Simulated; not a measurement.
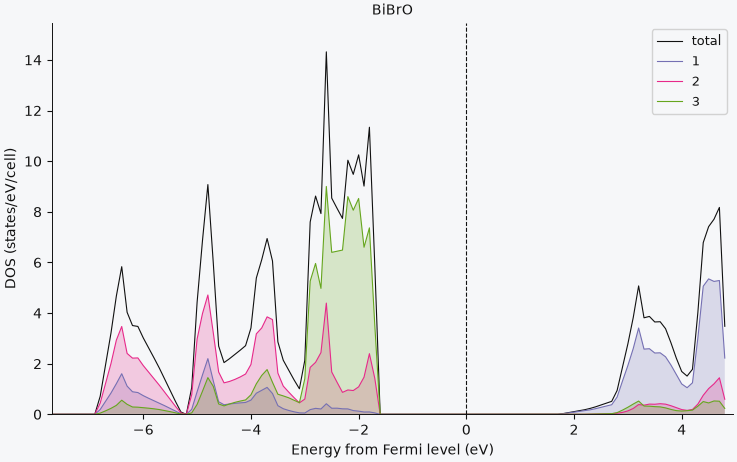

Density of states. Energies are counted from the Fermi level. The partial curves are projected on Löwdin-orthogonalised atomic shells.

Calculation on BiBrO, space group P4/nmm (No. 129), 6 atoms in the cell.

DFT HSE06, scalar-relativistic, plane waves, PAW, no spin polarisation, 4×4×2 k mesh.

Q: Assign each number in the legend. The candidates: Bi 6p, Br 4p, O 2p.

A: 1 is Bi 6p; 2 is O 2p; 3 is Br 4p.

Q: Metal or insulator, going by the density of states?

A: There is a gap; over the k points computed it is 3.26 eV.

The atoms aren't at rest in this cell (largest force 0.5 eV/Å), so the relaxed material can differ. Spin-orbit coupling is left out, which matters for Bi.

The HSE06 single point behind this (6 atoms in its input) took 6.2 min of wall time on 2 threads of Arm Neoverse V1, with a peak memory of 1.9 GiB. The host was shared, so the time is rough. The program was a development build.
